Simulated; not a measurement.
# Charge state 0 of H_i (bond centre, by O) in Li2O (Fm-3m)

Wanted: the geometry of H_i (bond centre, by O) at charge 0 in Li2O (Fm-3m), and the states that it brings. We take a cell of 81 host atoms with 1 H put in.

Method: plane-wave PAW DFT, PBEsol; relaxation and single points of a defect supercell.

## (1) The structure

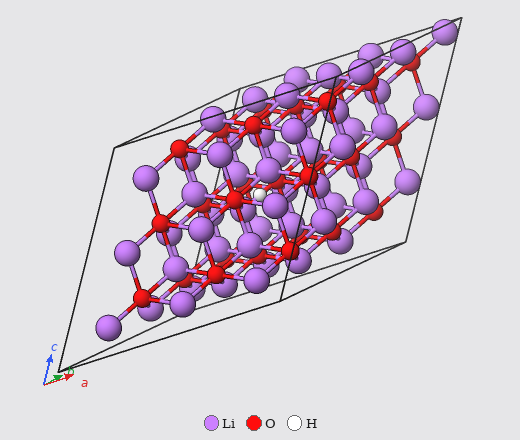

The cell as given, slightly off an axis (lithium purple, oxygen red, hydrogen white).

The cell holds 82 atoms: 54 Li, 27 O and 1 H. Its edges and angles: a = 9.712 Å, b = 9.712 Å, c = 9.712 Å, α = 60.0°, β = 60.0°, γ = 60.0°. It derives from Li2O (space group Fm-3m). Nearest the centre at fractional (0.625, 0.292, 0.625): H82 at 0.00 Å, O72 at 0.99 Å, Li31 at 0.99 Å, Li68 at 1.90 Å, Li44 at 1.90 Å, Li62 at 1.90 Å, Li40 at 2.49 Å, Li58 at 2.49 Å.

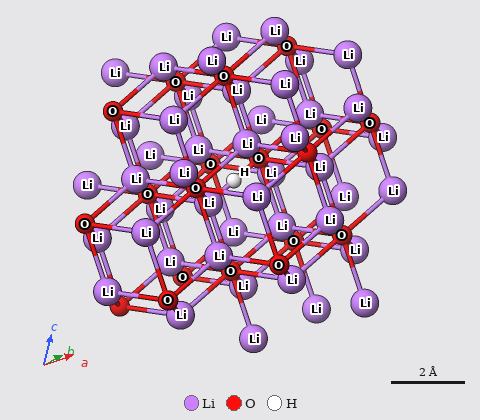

The atoms within 5 Å of the centre.

Screening for the image-charge correction: ε∞ = 2.94, ε0 = 7.44, from a response run on this crystal (DFPT, PBEsol) at that run's own cell.

The cell's shortest repeat is 9.7 Å.

The run is spin-polarised, with the moment locked to 1 μB.

## (2) Geometry, PBEsol

Random displacements of about 0.05 Å break the site symmetry at the start, so that the relaxation can reach a distorted minimum if there is one. Forces are taken at one point at (¼, ¼, ¼). The electron count is odd, so at least one spin is unpaired; this run locks the moment at 1 μB.

File q0_M1.relax/input.yaml:

```yaml
crystal:
  lattice:
    - [0.0, 6.86718926, 6.86718926]
    - [6.86718926, 0.0, 6.86718926]
    - [6.86718926, 6.86718926, 0.0]
  atoms:
    - { symbol: Li, position: [0.25, 0.25, 0.25] }
    - { symbol: Li, position: [0.08333333, 0.08333333, 0.08333333] }
    - { symbol: O, position: [0.0, 0.0, 0.0] }
    - { symbol: Li, position: [0.25, 0.25, 0.58333333] }
    - { symbol: Li, position: [0.08333333, 0.08333333, 0.41666667] }
    - { symbol: O, position: [0.0, 0.0, 0.33333333] }
    - { symbol: Li, position: [0.25, 0.25, 0.91666667] }
    - { symbol: Li, position: [0.08333333, 0.08333333, 0.75] }
    - { symbol: O, position: [0.0, 0.0, 0.66666667] }
    - { symbol: Li, position: [0.25, 0.58333333, 0.25] }
    - { symbol: Li, position: [0.08333333, 0.41666667, 0.08333333] }
    - { symbol: O, position: [0.0, 0.33333333, 0.0] }
    - { symbol: Li, position: [0.25, 0.58333333, 0.58333333] }
    - { symbol: Li, position: [0.08333333, 0.41666667, 0.41666667] }
    - { symbol: O, position: [0.0, 0.33333333, 0.33333333] }
    - { symbol: Li, position: [0.25, 0.58333333, 0.91666667] }
    - { symbol: Li, position: [0.08333333, 0.41666667, 0.75] }
    - { symbol: O, position: [0.0, 0.33333333, 0.66666667] }
    - { symbol: Li, position: [0.25, 0.91666667, 0.25] }
    - { symbol: Li, position: [0.08333333, 0.75, 0.08333333] }
    - { symbol: O, position: [0.0, 0.66666667, 0.0] }
    - { symbol: Li, position: [0.25, 0.91666667, 0.58333333] }
    - { symbol: Li, position: [0.08333333, 0.75, 0.41666667] }
    - { symbol: O, position: [0.0, 0.66666667, 0.33333333] }
    - { symbol: Li, position: [0.25, 0.91666667, 0.91666667] }
    - { symbol: Li, position: [0.08333333, 0.75, 0.75] }
    - { symbol: O, position: [0.0, 0.66666667, 0.66666667] }
    - { symbol: Li, position: [0.58333333, 0.25, 0.25] }
    - { symbol: Li, position: [0.41666667, 0.08333333, 0.08333333] }
    - { symbol: O, position: [0.33333333, 0.0, 0.0] }
    - { symbol: Li, position: [0.58333333, 0.25, 0.58333333] }
    - { symbol: Li, position: [0.41666667, 0.08333333, 0.41666667] }
    - { symbol: O, position: [0.33333333, 0.0, 0.33333333] }
    - { symbol: Li, position: [0.58333333, 0.25, 0.91666667] }
    - { symbol: Li, position: [0.41666667, 0.08333333, 0.75] }
    - { symbol: O, position: [0.33333333, 0.0, 0.66666667] }
    - { symbol: Li, position: [0.58333333, 0.58333333, 0.25] }
    - { symbol: Li, position: [0.41666667, 0.41666667, 0.08333333] }
    - { symbol: O, position: [0.33333333, 0.33333333, 0.0] }
    - { symbol: Li, position: [0.58333333, 0.58333333, 0.58333333] }
    - { symbol: Li, position: [0.41666667, 0.41666667, 0.41666667] }
    - { symbol: O, position: [0.33333333, 0.33333333, 0.33333333] }
    - { symbol: Li, position: [0.58333333, 0.58333333, 0.91666667] }
    - { symbol: Li, position: [0.41666667, 0.41666667, 0.75] }
    - { symbol: O, position: [0.33333333, 0.33333333, 0.66666667] }
    - { symbol: Li, position: [0.58333333, 0.91666667, 0.25] }
    - { symbol: Li, position: [0.41666667, 0.75, 0.08333333] }
    - { symbol: O, position: [0.33333333, 0.66666667, 0.0] }
    - { symbol: Li, position: [0.58333333, 0.91666667, 0.58333333] }
    - { symbol: Li, position: [0.41666667, 0.75, 0.41666667] }
    - { symbol: O, position: [0.33333333, 0.66666667, 0.33333333] }
    - { symbol: Li, position: [0.58333333, 0.91666667, 0.91666667] }
    - { symbol: Li, position: [0.41666667, 0.75, 0.75] }
    - { symbol: O, position: [0.33333333, 0.66666667, 0.66666667] }
    - { symbol: Li, position: [0.91666667, 0.25, 0.25] }
    - { symbol: Li, position: [0.75, 0.08333333, 0.08333333] }
    - { symbol: O, position: [0.66666667, 0.0, 0.0] }
    - { symbol: Li, position: [0.91666667, 0.25, 0.58333333] }
    - { symbol: Li, position: [0.75, 0.08333333, 0.41666667] }
    - { symbol: O, position: [0.66666667, 0.0, 0.33333333] }
    - { symbol: Li, position: [0.91666667, 0.25, 0.91666667] }
    - { symbol: Li, position: [0.75, 0.08333333, 0.75] }
    - { symbol: O, position: [0.66666667, 0.0, 0.66666667] }
    - { symbol: Li, position: [0.91666667, 0.58333333, 0.25] }
    - { symbol: Li, position: [0.75, 0.41666667, 0.08333333] }
    - { symbol: O, position: [0.66666667, 0.33333333, 0.0] }
    - { symbol: Li, position: [0.91666667, 0.58333333, 0.58333333] }
    - { symbol: Li, position: [0.75, 0.41666667, 0.41666667] }
    - { symbol: O, position: [0.66666667, 0.33333333, 0.33333333] }
    - { symbol: Li, position: [0.91666667, 0.58333333, 0.91666667] }
    - { symbol: Li, position: [0.75, 0.41666667, 0.75] }
    - { symbol: O, position: [0.66666667, 0.33333333, 0.66666667] }
    - { symbol: Li, position: [0.91666667, 0.91666667, 0.25] }
    - { symbol: Li, position: [0.75, 0.75, 0.08333333] }
    - { symbol: O, position: [0.66666667, 0.66666667, 0.0] }
    - { symbol: Li, position: [0.91666667, 0.91666667, 0.58333333] }
    - { symbol: Li, position: [0.75, 0.75, 0.41666667] }
    - { symbol: O, position: [0.66666667, 0.66666667, 0.33333333] }
    - { symbol: Li, position: [0.91666667, 0.91666667, 0.91666667] }
    - { symbol: Li, position: [0.75, 0.75, 0.75] }
    - { symbol: O, position: [0.66666667, 0.66666667, 0.66666667] }
    - { symbol: H, position: [0.625, 0.291667, 0.625] }
  host:
    repeats: [3, 3, 3]
    atoms:
      - { symbol: Li, position: [0.75, 0.75, 0.75] }
      - { symbol: Li, position: [0.25, 0.25, 0.25] }
      - { symbol: O, position: [0.0, 0.0, 0.0] }
basis:
  ecutwfc: 420
  xc_grid: 2
hamiltonian:
  xc: pbesol
  pseudopotentials: { kind: paw, paw: { folder: soft_1 }, xc_functional: pbe }
kpoints:
  mp_grid: { grid: [1, 1, 1], shift: [0.25, 0.25, 0.25] }
magnetization:
  spin_polarized: true
  initial_magnetization: 1
  spin_locking: { lock_magnetization: hard }
scf:
  occupations: { method: fixed }
  max_iter: 80
output:
  forces: true
  charged_corrections:
    epsilon: 2.94
    static_epsilon: 7.44
    defect_position: [0.625, 0.291667, 0.625]
relax:
  f_tol: 0.02
  max_steps: 80
  random_displacement: { amplitude: 0.05, seed: 871 }
checkpoint:
  write: "../q0_M1.relax.run"
  compress: false
  write_wavefunctions: true
  write_every: 100000
```

On the command line:

```console
$ dft run input.yaml --threads 4 --pin off --max-ram 7536MiB --backend cpu --events-out ev --progress --plain --runs-dir out
```

Numbers of over 12 decimals in the logs are rounded to 6 here.

Log:

```text
[... repeated set-up lines and file paths are left out, and long positions are rounded to six places ...]
Engine: dft, x86_64-unknown-linux-gnu
Pseudopotentials: kind: paw
Pseudopotential: Li, paw, valence charge 3, recommended cutoff 420 eV (normal), soft_1/Li.paw
Pseudopotential: O, paw, valence charge 6, recommended cutoff 420 eV (normal), soft_1/O.paw
Pseudopotential: H, paw, valence charge 1, recommended cutoff 420 eV (normal), soft_1/H.paw
Functional definition: PBEsol
  exchange = pbesol_x
  correlation = pbesol_c
Crystal: 82 atoms, lattice volume = 647.690 Å³
Basis set: ecut = 420 eV, 12627 PW (Γ), exchange–correlation on 144×144×144 points (8 copies of the dense FFT grid, shifted against one another)
Bands: 245, of which v1, the nominal top of the filled ones, is band 163 counted from 1 (162 counted from 0)
Symmetry: 1 space group operations
k-points: 1
Non-local potential: Li, projectors of the file, l = 0: 3, l = 1: 2, l = 2: 1
Non-local potential: O, projectors of the file, l = 0: 2, l = 1: 2, l = 2: 1
Non-local potential: H, projectors of the file, l = 0: 2, l = 1: 1
PAW form: soft (Blöchl's): semilocal exchange-correlation on the pseudo side does not see the compensation charge
PAW frozen core: O, regenerated for the run's functional, and the local potential with it (the file was generated under x = pbe(κ = 0.804, μ = 0.219515), c = pbe(β = 0.066725))
PAW one-centre angular grid: Li, 110 points (default); XC on 64 Gauss nodes
PAW one-centre angular grid: O, 110 points (default); XC on 64 Gauss nodes
PAW one-centre angular grid: H, 110 points (default); XC on 64 Gauss nodes
Initial density: superposition of atomic densities (chi_scale 0.1, normalization cell, long waves kept (reshape's long-wave potential 0.06 eV rms))
Starting moments: Σ|m| = 1 μB on 82 of 82 sites
Initial wavefunctions: pseudopotential atomic-orbital guess
Functional: x = pbesol(κ = 0.804, μ = 0.123457), c = pbesol(β = 0.046)
SCF iter   1: F=—  HF=-26194.341641 eV  |F-HF|=—  |Δ(HF+E_count)|=         —  Δρ=2.69e-2 (↑2.39e-2 ↓2.69e-2)  dr2=1.15e1  dr2_m=2.93e-2  M=1.000 μB ∫|m|=1.001 μB  β_m=0.30  ethr=3.10e-3  ⟨swp⟩=4.0  Hψ=1494  notcnv=0  defer=152
preconditioner: auto → Resta (q_TF=auto, 2.432 Å⁻¹)  ε∞=2.9  [insulator: Δε(μ)=0.165 eV  Ē_g=15.472 eV  n_scr=168 (ndim 8)  ℏωp=21.4 eV  f_vac=0.000  ε∞_Penn≈2.9]
spin=Collinear: Resta preconditioning applied to the charge; magnetization (m = ρ↑ − ρ↓) channel mixes plain (no charge-response kernel on spin).
SCF iter   2: F=—  HF=-26193.982161 eV  |F-HF|=—  |Δ(HF+E_count)|=   3.59e-1  Δρ=1.95e-2 (↑1.75e-2 ↓1.95e-2)  dr2=6.29e0  dr2_m=2.69e-2  M=1.000 μB ∫|m|=1.006 μB  β_m=0.65  ethr=3.10e-3  ⟨swp⟩=2.0  Hψ=513  notcnv=0  defer=158
SCF iter   3: F=—  HF=-26195.537045 eV  |F-HF|=—  |Δ(HF+E_count)|=    1.55e0  Δρ=7.82e-3 (↑7.82e-3 ↓7.23e-3)  dr2=1.07e0  dr2_m=1.70e-3  M=1.000 μB ∫|m|=1.062 μB  β_m=0.57  ethr=1.93e-3  ⟨swp⟩=2.0  Hψ=648  notcnv=0  defer=156
SCF iter   4: F=—  HF=-26195.339782 eV  |F-HF|=—  |Δ(HF+E_count)|=   1.97e-1  Δρ=1.26e-3 (↑1.26e-3 ↓1.21e-3)  dr2=3.04e-2  dr2_m=4.13e-4  M=1.000 μB ∫|m|=1.084 μB  β_m=0.78  ethr=3.29e-4  ⟨swp⟩=3.0  Hψ=723  notcnv=0  defer=161
SCF iter   5: F=—  HF=-26195.372219 eV  |F-HF|=—  |Δ(HF+E_count)|=   3.24e-2  Δρ=4.59e-4 (↑4.55e-4 ↓4.59e-4)  dr2=4.07e-3  dr2_m=1.97e-5  M=1.000 μB ∫|m|=1.088 μB  β_m=0.78  ethr=9.34e-6  ⟨swp⟩=2.0  Hψ=643  notcnv=0  defer=161
SCF iter   6: F=—  HF=-26195.373683 eV  |F-HF|=—  |Δ(HF+E_count)|=   1.46e-3  Δρ=3.04e-4 (↑3.04e-4 ↓2.95e-4)  dr2=1.81e-3  dr2_m=5.17e-6  M=1.000 μB ∫|m|=1.089 μB  β_m=0.65  ethr=1.25e-6  ⟨swp⟩=2.0  Hψ=632  notcnv=0  defer=161
SCF iter   7: F=—  HF=-26195.373379 eV  |F-HF|=—  |Δ(HF+E_count)|=   3.03e-4  Δρ=6.10e-5 (↑6.10e-5 ↓4.53e-5)  dr2=5.52e-5  dr2_m=3.00e-6  M=1.000 μB ∫|m|=1.089 μB  β_m=0.79  ethr=5.57e-7  ⟨swp⟩=2.0  Hψ=550  notcnv=0  defer=161
SCF iter   8: F=—  HF=-26195.373424 eV  |F-HF|=—  |Δ(HF+E_count)|=   4.46e-5  Δρ=1.65e-5 (↑1.65e-5 ↓1.35e-5)  dr2=4.00e-6  dr2_m=2.60e-7  M=1.000 μB ∫|m|=1.090 μB  β_m=0.84  ethr=3.08e-9  ⟨swp⟩=4.0  Hψ=1244  notcnv=0
SCF iter   9: F=-26195.373424 eV  HF=-26195.373426 eV  |F-HF|=1.79e-6  |Δ(HF+E_count)|=   2.08e-6  Δρ=1.11e-5 (↑1.11e-5 ↓1.05e-5)  dr2=2.27e-6  dr2_m=1.70e-8  M=1.000 μB ∫|m|=1.090 μB  ethr=1.23e-9  ⟨swp⟩=3.0  Hψ=1013  notcnv=0
SCF 1 converged in 9 iterations: F = -26195.373424 eV  dr2 = 2.27e-6
  greatest PAW one-centre occupation: 1.000 electrons in one spin orbital (limit 2), on the Li atom at site 30 (counted from 0), in its partial waves of l = 0
relax step   1: F+E_penalty+E_count = -26195.37342437 eV  Δ(F+E_penalty+E_count) = +0.000e0 eV  max|allowed force component| = 6.215e0 eV/Å  Δτ_max = 0.0000 Å  (9 SCF iters, dr2 threshold 1.00e-5 eV, accepted)
[... the SCF cycles and remarks between the steps are left out from here to the last step ...]
relax step   2: F+E_penalty+E_count = -26197.06354373 eV  Δ(F+E_penalty+E_count) = -1.690e0 eV  max|allowed force component| = 3.738e0 eV/Å  Δτ_max = 0.1217 Å  (6 SCF iters, dr2 threshold 1.00e-4 eV, accepted)
relax step   3: F+E_penalty+E_count = -26198.52989106 eV  Δ(F+E_penalty+E_count) = -1.466e0 eV  max|allowed force component| = 1.794e0 eV/Å  Δτ_max = 0.2000 Å  (6 SCF iters, dr2 threshold 1.00e-4 eV, accepted)
relax step   4: F+E_penalty+E_count = -26198.99755285 eV  Δ(F+E_penalty+E_count) = -4.677e-1 eV  max|allowed force component| = 6.928e-1 eV/Å  Δτ_max = 0.1949 Å  (6 SCF iters, dr2 threshold 1.00e-4 eV, accepted)
relax step   5: F+E_penalty+E_count = -26199.14775483 eV  Δ(F+E_penalty+E_count) = -1.502e-1 eV  max|allowed force component| = 2.911e-1 eV/Å  Δτ_max = 0.2000 Å  (6 SCF iters, dr2 threshold 7.16e-5 eV, accepted)
relax step   6: F+E_penalty+E_count = -26199.24150567 eV  Δ(F+E_penalty+E_count) = -9.375e-2 eV  max|allowed force component| = 3.618e-1 eV/Å  Δτ_max = 0.2000 Å  (7 SCF iters, dr2 threshold 1.26e-5 eV, accepted)
relax step   7: F+E_penalty+E_count = -26199.34354841 eV  Δ(F+E_penalty+E_count) = -1.020e-1 eV  max|allowed force component| = 5.621e-1 eV/Å  Δτ_max = 0.2000 Å  (6 SCF iters, dr2 threshold 2.31e-5 eV, accepted)
relax step   8: F+E_penalty+E_count = -26199.45774867 eV  Δ(F+E_penalty+E_count) = -1.142e-1 eV  max|allowed force component| = 5.689e-1 eV/Å  Δτ_max = 0.1949 Å  (5 SCF iters, dr2 threshold 1.00e-4 eV, accepted)
relax step   9: F+E_penalty+E_count = -26199.59390862 eV  Δ(F+E_penalty+E_count) = -1.362e-1 eV  max|allowed force component| = 5.593e-1 eV/Å  Δτ_max = 0.1944 Å  (5 SCF iters, dr2 threshold 1.00e-4 eV, accepted)
relax step  10: F+E_penalty+E_count = -26199.74323663 eV  Δ(F+E_penalty+E_count) = -1.493e-1 eV  max|allowed force component| = 5.166e-1 eV/Å  Δτ_max = 0.1982 Å  (5 SCF iters, dr2 threshold 1.00e-4 eV, accepted)
relax step  11: F+E_penalty+E_count = -26199.88052708 eV  Δ(F+E_penalty+E_count) = -1.373e-1 eV  max|allowed force component| = 4.079e-1 eV/Å  Δτ_max = 0.2000 Å  (6 SCF iters, dr2 threshold 1.00e-4 eV, accepted)
relax step  12: F+E_penalty+E_count = -26199.95649565 eV  Δ(F+E_penalty+E_count) = -7.597e-2 eV  max|allowed force component| = 1.512e-1 eV/Å  Δτ_max = 0.2000 Å  (5 SCF iters, dr2 threshold 1.00e-4 eV, accepted)
relax step  13: F+E_penalty+E_count = -26199.96784585 eV  Δ(F+E_penalty+E_count) = -1.135e-2 eV  max|allowed force component| = 9.715e-3 eV/Å  Δτ_max = 0.0950 Å  (6 SCF iters, dr2 threshold 3.14e-6 eV, accepted)
iter 1 solved again at ethr=7.67e-11 eV; its pass at ethr=3.10e-3 eV (dr2=2.49e-7 eV) is discarded
SCF iter   1: F=—  HF=-26199.967846 eV  |F-HF|=—  |Δ(HF+E_count)|=         —  Δρ=3.93e-6 (↑3.91e-6 ↓3.93e-6)  dr2=2.49e-7  dr2_m=1.88e-8  M=1.000 μB ∫|m|=1.089 μB  β_m=0.30  ethr=7.67e-11  ⟨swp⟩=1.0  Hψ=1120  notcnv=0  defer=156
iter 2 did not close the SCF: its close was put off for a magnetic moment that had not settled (scf_convergence_deferred on its scf_iter line)
SCF iter   2: F=-26199.967846 eV  HF=-26199.967846 eV  |F-HF|=1.79e-8  |Δ(HF+E_count)|=   6.16e-9  Δρ=2.31e-6 (↑2.31e-6 ↓2.21e-6)  dr2=7.47e-8  dr2_m=1.06e-8  M=1.000 μB ∫|m|=1.089 μB  β_m=0.45  ethr=3.08e-11  ⟨swp⟩=1.0  Hψ=995  notcnv=0
iter 3 did not close the SCF: its close was put off for a magnetic moment that had not settled (scf_convergence_deferred on its scf_iter line)
SCF iter   3: F=-26199.967846 eV  HF=-26199.967846 eV  |F-HF|=7.40e-9  |Δ(HF+E_count)|=   2.45e-8  Δρ=1.06e-6 (↑1.06e-6 ↓1.02e-6)  dr2=1.72e-8  dr2_m=2.53e-9  M=1.000 μB ∫|m|=1.089 μB  β_m=0.61  ethr=2.30e-11  ⟨swp⟩=1.0  Hψ=1021  notcnv=0
SCF iter   4: F=-26199.967846 eV  HF=-26199.967846 eV  |F-HF|=7.28e-12  |Δ(HF+E_count)|=   1.01e-8  Δρ=1.80e-7 (↑1.77e-7 ↓1.80e-7)  dr2=6.18e-10  dr2_m=4.39e-11  M=1.000 μB ∫|m|=1.089 μB  ethr=5.30e-12  ⟨swp⟩=1.0  Hψ=1047  notcnv=0
SCF 14 converged in 4 iterations: F = -26199.967846 eV  dr2 = 6.18e-10
relax step  14: F+E_penalty+E_count = -26199.96784595 eV  Δ(F+E_penalty+E_count) = -1.021e-7 eV  max|allowed force component| = 9.643e-3 eV/Å  Δτ_max = 0.0000 Å  (4 SCF iters, accepted)
NSCF: frozen V_eff on 1 k-points
the band table was solved once a step of the walk had ended and its energy, with any forces and stress, was formed, with the checks that follow a solve (2353 applications of the Hamiltonian). They found nothing against the state; [...]
SCF converged after 4 iterations
Magnetization: 1.0000 μB (163.0000 up, 162.0000 down)
Absolute magnetization: 1.0871 μB (∫|ρ↑−ρ↓|, with the PAW one-centre terms)
Spin contamination: 0.0020 ħ² per cell (⟨S²⟩ above its minimum at these occupations)
Per-site moments (μB) at R_I (Å): [(3.8988766305425683e-5, 0.817457), (1.7497092542359835e-5, 0.817357), (0.00034558, 0.816137), [... 79 left out ...]
Free energy (F): -26199.967846 eV
Harris-Foulkes:  -26199.967846 eV  (|F-HF|=7.28e-12)
Internal energy: -26199.967846 eV  (E = F + TS)
E sigma→0 (E₀):  -26199.967846 eV
Fermi energy:    3.940200 (↑ 3.940200, ↓ 2.944836) eV
--- Per-component energies (eV) ---
  E_band       = -4600.459461
  E_kinetic    = 5542.848323
  E_local      = -15446.472744  (includes V_loc(G=0)·N_el)
  E_nonlocal   = 389.489649
  E_hartree    = 5068.680257
  E_xc         = -2452.611548
  E_vxc        = -3157.789282  (∫ρ·V_xc dr)
  E_paw        = -5464.904673  (= ΣΔE_a)
  E_vpaw       = -2065.932522  (= ΣTr[D̂ρ^β])
  E_aug_tail   = 0.036706  (compensation charges beyond the density's cutoff)
  E_ewald      = -13837.986589
  E_core_change = 0.952774  (= ΣΔE_core)
  E_smearing   = -0.000000  (= −TS)
  E_closure    = 0.000000  (closes the sum)
  Σ components = -26199.967846   (vs F -26199.967846, Δ=0.00e0)
--- Forces (eV/Å), atoms counted from 1 ---
  atom   1  Li     0.00228293     0.00082640     0.00179343
  atom   2  Li    -0.00017920    -0.00258029    -0.00054540
  [... 28 atoms left out ...]
  atom  31  Li     0.00349754     0.00024019     0.00263379
  [... 2 atoms left out ...]
  atom  34  Li     0.00216250     0.00277217     0.00157476
  [... 5 atoms left out ...]
  atom  40  Li    -0.00037882    -0.00046544    -0.00151392
  [... 3 atoms left out ...]
  atom  44  Li    -0.00454882    -0.00288734     0.00050700
  [... 13 atoms left out ...]
  atom  58  Li     0.00192778     0.00214933     0.00158031
  [... 3 atoms left out ...]
  atom  62  Li    -0.00082555    -0.00382102    -0.00025792
  [... 5 atoms left out ...]
  atom  68  Li     0.00080267    -0.00161036    -0.00291782
  atom  69  O     -0.00052783    -0.00007740    -0.00013912
  [... 2 atoms left out ...]
  atom  72  O     -0.00035222     0.00043762    -0.00002561
  [... 9 atoms left out ...]
  atom  82  H      0.00225540    -0.00964267     0.00189038
  max |Σ_I F_I| component: 8.87e-6 eV/Å
--- Band table (eV) ---
  k-point 0 ↑: bands = ["-39.2687", "-39.2162", "-39.1902", "-39.1901", [... 237 left out ...] "16.2565", "16.2736", "16.3034", "16.3327"]
  k-point 0 ↓: bands = ["-39.2700", "-39.2170", "-39.1923", "-39.1922", [... 237 left out ...] "16.2680", "16.2803", "16.3324", "16.3379"]
--- Relaxed structure (14 steps of the walk, 14 accepted, 0 SCFs on fresh bases) ---
  F+E_penalty+E_count = -26199.96784595 eV   max|allowed force component| = 9.643e-3 eV/Å
  atoms:
    - { symbol: Li, position: [0.250813, 0.247939, 0.251478] }
    - { symbol: Li, position: [0.084318, 0.081313, 0.084954] }
    [... 28 atoms left out ...]
    - { symbol: Li, position: [0.584105, 0.248146, 0.584768] }
    [... 2 atoms left out ...]
    - { symbol: Li, position: [0.584401, 0.247348, 0.919109] }
    [... 5 atoms left out ...]
    - { symbol: Li, position: [0.584211, 0.581239, 0.584814] }
    [... 3 atoms left out ...]
    - { symbol: Li, position: [0.417828, 0.414949, 0.751533] }
    [... 13 atoms left out ...]
    - { symbol: Li, position: [0.918443, 0.247355, 0.585054] }
    [... 3 atoms left out ...]
    - { symbol: Li, position: [0.751717, 0.080475, 0.752394] }
    [... 5 atoms left out ...]
    - { symbol: Li, position: [0.750841, 0.414936, 0.418456] }
    - { symbol: O, position: [0.670906, 0.328014, 0.331607] }
    [... 2 atoms left out ...]
    - { symbol: O, position: [0.671011, 0.328086, 0.671678] }
    [... 9 atoms left out ...]
    - { symbol: H, position: [0.501430, 0.497434, 0.502071] }
```

The job ended after 71 s (4 threads of Intel Xeon 6975P-C (Granite Rapids), shared host; peak memory 2.1 GiB; 4.5 min of CPU time).

(Continued in part 2 of 2.)

[Logs are printed without paths, hosts, clocks, repeated set-up lines and the standing remarks that a program may print on its own settings, such as how far it seeks lower states.]

[Hosts, paths, dates, database ids (printed as entryN), source tags and the programs' standing remarks are cut or masked in the printed files.]

[A defect's name tells the site on which it was built; relaxed atoms can leave that site.]

[For some hosts the program warned that the k-mesh of the response run may be too coarse for force constants and the static dielectric constant; such warnings are not shown here.]
